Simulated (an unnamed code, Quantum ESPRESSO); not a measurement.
# BN (P6_3/mmc): third-order response, part 4 of 4

Which lines does BN (P6_3/mmc) show in Raman and infrared spectra?

Quantum ESPRESSO 8.0 development, patched; DFT LDA, scalar-relativistic, plane waves, PseudoDojo norm-conserving pseudopotentials.

So far, highest mode moved by the LO-TO term (cm⁻¹): step 10 (the LO-TO splitting (1 0 0)) 1621; step 11 (q direction 0×0×1) 825; step 12 (q direction 1×1×1) 1573.

The database entry behind the starting cell differs from later determinations by our own check (about 0.3 % short, minor phase), so it need not match the best structure at ambient conditions.

## (13) The same in the unnamed code

A second program on the same cell, potentials, cutoff and meshes tests the implementation of the phonon response, not its convergence. Its field response is summed in its own way. Its k mesh is centred on Γ.

This step: DFT LDA, scalar-relativistic, plane waves, PseudoDojo norm-conserving pseudopotentials (unnamed code).

The input, input.yaml:

```yaml
crystal:
  lattice:
    - [2.4876465699, 0.0, 0.0]
    - [-1.2438232844, 2.1543651256, 0.0]
    - [0.0, 0.0, 6.3666700371]
  atoms:
    - { symbol: B, position: [0.3333333333, 0.6666666667, 0.25] }
    - { symbol: B, position: [0.6666666667, 0.3333333333, 0.75] }
    - { symbol: "N", position: [0.3333333333, 0.6666666667, 0.75] }
    - { symbol: "N", position: [0.6666666667, 0.3333333333, 0.25] }
kpoints:
  mp_grid: { grid: [9, 9, 4] }
hamiltonian:
  xc: lda
  pseudopotentials: { kind: nc, accuracy: standard }
scf:
  occupations: { method: fixed }
output:
  eigenvalues: true
basis:
  ecutwfc: 979.61
phonons:
  method: dfpt
  dielectric: true
  rigid_motions: translations
  raman: true
```

The run is started by

```bash
$ dft run input.yaml --threads 4 --pin off --max-ram 8192MiB --backend cpu --events-out ev --progress --plain --runs-dir out
```

Output:

```text
Warning: basis.ecutwfc = 979.61 eV is below the records' recommended 1142.878222 eV, and the density's cutoff is lower with it unless basis.ecutrho_ratio is high enough to keep the records' density cutoff: compare with a run at a higher cutoff
Engine: dft, aarch64-unknown-linux-gnu
Pseudopotentials: kind: nc
Pseudopotential: B, nc, valence charge 3, recommended cutoff 1034.032677 eV (normal), B.nc.paw (PseudoDojo's, or run here from an input of PseudoDojo's; its table is named by hamiltonian.pseudopotentials.accuracy)
Pseudopotential: N, nc, valence charge 5, recommended cutoff 1142.878222 eV (normal), N.nc.paw (PseudoDojo's, or run here from an input of PseudoDojo's; its table is named by hamiltonian.pseudopotentials.accuracy)
Functional definition: SPW92
  exchange = slater_x
  correlation = pw_c
Crystal: 4 atoms, lattice volume = 34.121 Å³
Basis set: ecut = 979.61 eV, 2373 PW (Γ), exchange–correlation on 54×54×144 points (8 copies of the dense FFT grid, shifted against one another)
Bands: 12, of which v1, the nominal top of the filled ones, is band 8 counted from 1 (7 counted from 0)
Symmetry: 24 space group operations
k-points: 95 of 324 (irreducible under 2 space group operations, time reversal used)
Non-local potential: B, projectors of the file, l = 0: 2, l = 1: 2
Non-local potential: N, projectors of the file, l = 0: 2, l = 1: 2
Initial density: superposition of atomic densities (chi_scale 0.1, normalization cell, long waves kept (reshape's long-wave potential 0.01 eV rms))
Initial wavefunctions: pseudopotential atomic-orbital guess
Functional: x = slater, c = lda
SCF iter   1: F=—  HF=-733.495845 eV  |F-HF|=—  |Δ(HF+E_count)|=         —  Δρ=1.59e-1  dr2=8.19e0  ethr=3.10e-3  ⟨swp⟩=5.5  Hψ=6784  notcnv=0  defer=190
preconditioner: auto → none  [insulator: Δε(μ)=5.860 eV  Ē_g=17.249 eV  n_scr=4 (ndim 8)  ℏωp=25.4 eV  f_vac=0.000  ε∞_Penn≈3.2]
SCF iter   2: F=—  HF=-730.725797 eV  |F-HF|=—  |Δ(HF+E_count)|=    2.77e0  Δρ=6.94e-2  dr2=9.01e-1  ethr=3.10e-3  ⟨swp⟩=4.0  Hψ=3549  notcnv=0  defer=182
SCF iter   3: F=—  HF=-730.445033 eV  |F-HF|=—  |Δ(HF+E_count)|=   2.81e-1  Δρ=2.22e-2  dr2=9.73e-2  ethr=3.10e-3  ⟨swp⟩=3.3  Hψ=2661  notcnv=0  defer=190
SCF iter   4: F=—  HF=-730.417068 eV  |F-HF|=—  |Δ(HF+E_count)|=   2.80e-2  Δρ=8.27e-3  dr2=1.30e-2  ethr=6.08e-4  ⟨swp⟩=2.1  Hψ=1650  notcnv=0  defer=190
SCF iter   5: F=—  HF=-730.413571 eV  |F-HF|=—  |Δ(HF+E_count)|=   3.50e-3  Δρ=1.13e-3  dr2=2.40e-4  ethr=8.13e-5  ⟨swp⟩=3.3  Hψ=2123  notcnv=0  defer=190
SCF iter   6: F=—  HF=-730.413517 eV  |F-HF|=—  |Δ(HF+E_count)|=   5.46e-5  Δρ=1.25e-4  dr2=3.02e-6  ethr=1.50e-6  ⟨swp⟩=2.2  Hψ=1921  notcnv=0  defer=190
SCF iter   7: F=—  HF=-730.413516 eV  |F-HF|=—  |Δ(HF+E_count)|=   1.27e-6  Δρ=8.36e-6  dr2=8.53e-9  ethr=1.89e-8  ⟨swp⟩=2.2  Hψ=1854  notcnv=0  defer=174
SCF iter   8: F=—  HF=-730.413517 eV  |F-HF|=—  |Δ(HF+E_count)|=   1.54e-6  Δρ=1.08e-6  dr2=1.50e-10  ethr=5.33e-11  ⟨swp⟩=2.4  Hψ=1896  notcnv=0  defer=144
SCF iter   9: F=-730.413517 eV  HF=-730.413517 eV  |F-HF|=5.68e-13  |Δ(HF+E_count)|=  2.71e-11  Δρ=7.86e-8  dr2=9.62e-13  ethr=1.00e-12  ⟨swp⟩=10.9  Hψ=8902  notcnv=0
SCF 1 converged in 9 iterations: F = -730.413517 eV  dr2 = 9.62e-13
NSCF: frozen V_eff on 4 k-points
DFPT response loops at Γ: preconditioner auto → Resta (q_TF=auto, 2.405 Å⁻¹)  ε∞=3.8 (no band partly filled); β = 1.00, the filter's whole step (`scf.mixing.beta` (0.50) is not read by the response loops at its default; to damp them type it under 1.00, their step now; it binds the ground state too); Broyden in place of MSR1
── the response to a field inside a basis, on 20×20×8 k-points: an SCF that follows is theirs, and a resumed run solves both again ──
Bands: 9, of which v1, the nominal top of the filled ones, is band 8 counted from 1 (7 counted from 0)
k-points: 440 of 3200 (irreducible under 8 space group operations)
Initial density: handed on by an earlier stage of this run
Initial wavefunctions: pseudopotential atomic-orbital guess (no wavefunctions were taken with the density)
Eigensolver: Dense (440 Hₖ)
SCF iter   1: F=—  HF=-730.415911 eV  |F-HF|=—  |Δ(HF+E_count)|=         —  Δρ=3.85e-4  dr2=4.52e-6  ethr=1.00e-1
preconditioner: auto → none  [insulator: Δε(μ)=4.064 eV  Ē_g=13.190 eV  n_scr=4 (ndim 8)  ℏωp=25.4 eV  f_vac=0.004  ε∞_Penn≈4.7]
SCF iter   2: F=—  HF=-730.415913 eV  |F-HF|=—  |Δ(HF+E_count)|=   1.93e-6  Δρ=1.92e-4  dr2=1.02e-6  ethr=2.83e-8
SCF iter   3: F=—  HF=-730.415914 eV  |F-HF|=—  |Δ(HF+E_count)|=   7.87e-7  Δρ=5.58e-5  dr2=2.42e-7  ethr=6.37e-9
SCF iter   4: F=—  HF=-730.415914 eV  |F-HF|=—  |Δ(HF+E_count)|=  7.07e-10  Δρ=3.95e-6  dr2=8.24e-10  ethr=1.51e-9
SCF iter   5: F=-730.415914 eV  HF=-730.415914 eV  |F-HF|=1.14e-13  |Δ(HF+E_count)|=  1.52e-10  Δρ=2.55e-7  dr2=3.97e-12  ethr=5.15e-12
SCF 1 converged in 5 iterations: F = -730.415914 eV  dr2 = 3.97e-12
DFPT response loops at Γ: mixed as the last ones told, above
DFPT response loops at Γ: mixed as the last ones told, above
SCF converged after 9 iterations
Free energy (F): -730.413517 eV
Harris-Foulkes:  -730.413517 eV  (|F-HF|=5.68e-13)
Internal energy: -730.413517 eV  (E = F + TS)
E sigma→0 (E₀):  -730.413517 eV
Fermi energy:    5.016673 eV
--- Per-component energies (eV) ---
  E_band       = -33.410434
  E_kinetic    = 514.141015
  E_local      = -627.473767  (includes V_loc(G=0)·N_el)
  E_nonlocal   = -64.089196
  E_hartree    = 205.796103
  E_xc         = -235.063240
  E_vxc        = -267.580705  (∫ρ·V_xc dr)
  E_ewald      = -523.724433
  E_smearing   = -0.000000  (= −TS)
  E_closure    = 0.000000  (closes the sum)
  Σ components = -730.413517   (vs F -730.413517, Δ=0.00e0)
--- Band table (eV; the first three rows and the last of 95) ---
  k-point 0: bands = [... 4 lower, 3.6966, 3.6966, 3.7517, 3.7517, 10.3170, 15.6306, 16.7012, 16.7012]
  k-point 1: bands = [... 4 lower, 3.7044, 3.7044, 3.7436, 3.7436, 11.1261, 14.8210, 16.7259, 16.7259]
  k-point 2: bands = [... 4 lower, 3.7242, 3.7242, 3.7242, 3.7242, 12.9736, 12.9736, 16.7870, 16.7870]
  k-point 94: bands = [... 4 lower, -0.2472, -0.2472, 3.1151, 3.1151, 11.4488, 11.4488, 16.8454, 16.8454]
--- Phonons (Γ-DFPT): 4 representative perturbations + reference, on 95 of 324 k-points (Σ response iterations 14) ---
  k mesh reduced under 2 symmetry operations, with k and −k counted as one. Each operation leaves every solved perturbation unchanged. A smaller set is not considered because the run solves the response to a homogeneous field
  ASR residual: 6.589e-5 → 0.000e0 eV/Å²; symmetrization residual: 2.451e-6 eV/Å²
  ASR residual per site (eV/Å²): 1.08e-5 1.08e-5 6.59e-5 6.59e-5
  Γ frequencies (cm⁻¹): 0.00 0.00 0.00 55.15 55.15 128.20 749.51 816.41 1387.98 1387.98 1388.06 1388.06
  ε∞ (high-frequency dielectric tensor):
        4.905819     0.000000     0.000000
       -0.000000     4.905819     0.000000
        0.000000     0.000000     2.943968
  ε⁰ (static dielectric tensor: ions relaxed, cell fixed):
        6.692948     0.000000    -0.000000
       -0.000000     6.692948    -0.000000
       -0.000000    -0.000000     3.571056
  ε⁰ − ε∞ (ionic part):
        1.787130     0.000000    -0.000000
        0.000000     1.787130    -0.000000
       -0.000000    -0.000000     0.627088
  softest optical mode at Γ: 55.15 cm⁻¹; the repairs (sum rule, projections) moved no ω² at Γ by more than (1.42 cm⁻¹)²
  Born effective charges Z* (e; rows j = field, columns β = displacement):
    site 0:
         2.69870    0.00000    0.00000
         0.00000    2.69870    0.00000
         0.00000    0.00000    0.86325
    site 1:
         2.69870    0.00000    0.00000
         0.00000    2.69870    0.00000
         0.00000    0.00000    0.86325
    site 2:
        -2.69870   -0.00000    0.00000
        -0.00000   -2.69870    0.00000
         0.00000    0.00000   -0.86325
    site 3:
        -2.69870   -0.00000    0.00000
        -0.00000   -2.69870    0.00000
         0.00000    0.00000   -0.86325
  Z* charge neutrality: 1.002e-3 e pre-enforcement
  solved inside a basis spanned on kpoints, on 20×20×8 k-points: ε∞ is read to err by 1.4e-2, Z* by 9.1e-3 e (field_mesh: kpoints solves on kpoints); Z* is corrected for what the basis lacks
  Raman tensors (in the event stream and the table raman_tensors.tsv): an entry may err by 1.5e-3 Å², one of the second-order susceptibility by 1.0e-20 pm/V (basis, points and sum rule); their sum over the sites missed zero by 3.553e-15 Å² ahead of its enforcement
  optical modes at Γ without the LO–TO term, one row a degenerate level:
      ω (cm⁻¹)  modes    IR ((D/Å)²/amu)  static Raman (Å⁴/amu)  depolarisation
         55.15      2             0.0000                 0.1204           0.750
        128.20      1             0.0000                 0.0000               —
        749.51      1             5.6357                 0.0000               —
        816.41      1             0.0000                 0.0000               —
       1387.98      2           110.1568                 0.0000               —
       1388.06      2             0.0000               715.7071           0.750
  optical modes at Γ + LO–TO along q̂ = [1.0000, 0.0000, 0.0000]:
      ω (cm⁻¹)  modes    IR ((D/Å)²/amu)  static Raman (Å⁴/amu)  depolarisation
         55.15      2             0.0000                 0.1204           0.750
        128.20      1             0.0000                 0.0000               —
        749.51      1             5.6357                 0.0000               —
        816.41      1             0.0000                 0.0000               —
       1387.98      1            55.0784                 0.0000               —
       1388.06      2             0.0000               715.7071           0.750
       1621.19      1            55.0784                 0.0000               —
  optical modes at Γ + LO–TO along q̂ = [0.0000, 1.0000, 0.0000]:
      ω (cm⁻¹)  modes    IR ((D/Å)²/amu)  static Raman (Å⁴/amu)  depolarisation
         55.15      2             0.0000                 0.1204           0.750
        128.20      1             0.0000                 0.0000               —
        749.51      1             5.6357                 0.0000               —
        816.41      1             0.0000                 0.0000               —
       1387.98      1            55.0784                 0.0000               —
       1388.06      2             0.0000               715.7071           0.750
       1621.19      1            55.0784                 0.0000               —
  optical modes at Γ + LO–TO along q̂ = [0.0000, 0.0000, 1.0000]:
      ω (cm⁻¹)  modes    IR ((D/Å)²/amu)  static Raman (Å⁴/amu)  depolarisation
         55.15      2             0.0000                 0.1204           0.750
        128.20      1             0.0000                 0.0000               —
        816.41      1             0.0000                 0.0000               —
        825.49      1             5.6357                 0.0000               —
       1387.98      2           110.1568                 0.0000               —
       1388.06      2             0.0000               715.7071           0.750
```

The job ended after 3.8 min (4 threads of Arm Neoverse V2, shared host; peak memory 2.7 GiB).

This step gave:

| Property | Result |
| --- | --- |
| sum-rule residual before enforcement | 6.59e-5 eV/Å² |
| miss of the charge sum rule | 0.001002 e |
| estimated error of the dielectric tensor | 0.01423 |
| estimated error of the Born charges | 0.009087 e |
| lowest optical zone-centre mode | 55.15 cm⁻¹ |
| mean high-frequency dielectric constant | 4.252 |
| highest mode moved by the LO-TO term | 1621 cm⁻¹ |

Transverse modes. Infrared lines, with heights relative to the strongest:

```csv
position (cm⁻¹),lines merged,"IR intensity ((D/Å)²/amu), degenerate modes summed, relative"
55,1,0.0
128,1,0.0
750,1,5.1
816,1,0.0
1388,2,100
```

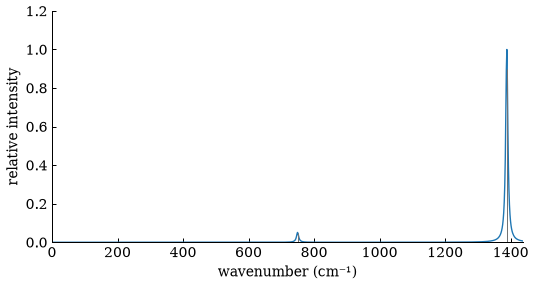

The infrared spectrum, broadened with Lorentzians of width 8 cm⁻¹; bars mark the lines.

Activity x (w_L - w)^4 (n + 1)/w, 532 nm, 300 K. Raman lines, with heights relative to the strongest:

```
position (cm⁻¹)  lines merged  Stokes intensity, strongest 100
             55             1                              2.4
            128             1                              0.0
            750             1                              0.0
            816             1                              0.0
           1388             2                              100
```

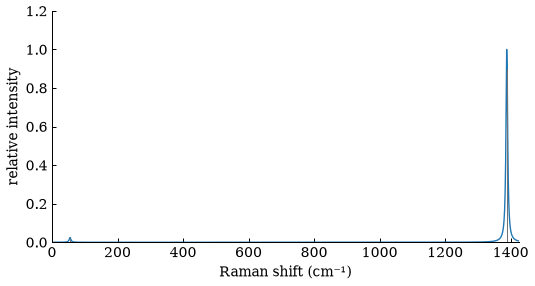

The Raman spectrum, broadened with Lorentzians of width 6 cm⁻¹; bars mark the lines.

## (14) The two compared: QE PseudoDojo and the unnamed code, PseudoDojo

Numbers from this step:

```yaml
root_mean_square_difference: 0.07 cm⁻¹
largest_difference: 0.2 cm⁻¹
```

Frequencies side by side, by row:

```
q (reciprocal lattice)  mode  QE PseudoDojo (cm⁻¹)  unnamed, PseudoDojo (cm⁻¹)
                 0 0 0     1                     0                          0
                 0 0 0     2                     0                          0
                 0 0 0     3                     0                          0
                 0 0 0     4                  55.2                      55.15
                 0 0 0     5                  55.2                      55.15
                 0 0 0     6                 128.4                      128.2
                 0 0 0     7                 749.5                      749.5
                 0 0 0     8                 816.4                      816.4
                 0 0 0     9                  1388                       1388
                 0 0 0    10                  1388                       1388
                 0 0 0    11                  1388                       1388
                 0 0 0    12                  1388                       1388
```

The two runs side by side. Further quantities:

```
                                                                               quantity  QE PseudoDojo  unnamed, PseudoDojo
                                                                                mean ε∞          4.251               4.252
largest Born charge in size (e; the first before, the second after the charge sum rule)          2.087               2.087
                                                       summed IR intensity ((D/Å)²/amu)          115.8               115.8
                                                         summed Raman activity (Å⁴/amu)          708.9               715.8
```

At the zone centre the largest difference (acoustic modes at Γ apart) is 0.01 % of the highest mode.

## (15) What came out

| Quantity | Value |
| --- | --- |
| space group after relaxation | P6_3/mmc |
| volume per atom | 8.53 Å³ |
| gap on the k-mesh | 4.24 eV |
| highest optical zone-centre mode (no LO-TO term) | 1388 cm⁻¹ |
| lowest optical zone-centre mode | 55.2 cm⁻¹ |
| highest mode moved by the LO-TO term | 1621 cm⁻¹ |
| mean high-frequency dielectric constant | 4.25 |
| largest Born charge in size (third of the trace) | 2.09 e |
| mean static dielectric constant | 5.65 |
| imaginary optical modes at the zone centre (no q mesh in this session) | none |
| largest difference from the unnamed code, PseudoDojo | 0.2 cm⁻¹ |

In words: The largest Raman activity of BN (P6_3/mmc) lies at 1388 cm⁻¹ and the strongest infrared line at 1388 cm⁻¹ (transverse modes). At the LDA level the optical modes of BN (P6_3/mmc) at the zone centre (no LO-TO term) run from 55 to 1388 cm⁻¹. Along the directions run, the highest mode that the macroscopic field moves lies at 1621 cm⁻¹. Lattice motion raises the mean dielectric constant from 4.251 to 5.652. Of the 9 optical modes, 4 are Raman active alone, 2 are silent and 3 are infrared active alone; inversion symmetry keeps the two sets apart. QE PseudoDojo and the unnamed code, PseudoDojo agree to 0.20 cm⁻¹ (0.01 % of the highest mode compared) on all solved modes but the acoustic ones at Γ, without the LO-TO term. These are harmonic frequencies at zero temperature: anharmonic shifts and linewidths and thermal expansion are left out. The relaxation ran at 72 Ry, under the 84 Ry recommended for these files; the stress of so short a basis can leave the cell about one per cent too small. The unnamed code warns that the cutoff lies 14 % under the one recommended for these files; agreement at one cutoff is not convergence. The build is a development version in which the Raman tensors of release 7.5 are mended; dynmat.x leaves out the electro-optic term of LO lines.

[Host names and launcher messages were left out of these logs when they were recorded.]

[Logs are printed without paths, hosts, clocks, repeated set-up lines and the standing remarks that a program may print on its own settings, such as how far it seeks lower states.]

[Hosts, paths, dates, database ids (printed as entryN), source tags and the programs' standing remarks are cut or masked in the printed files.]
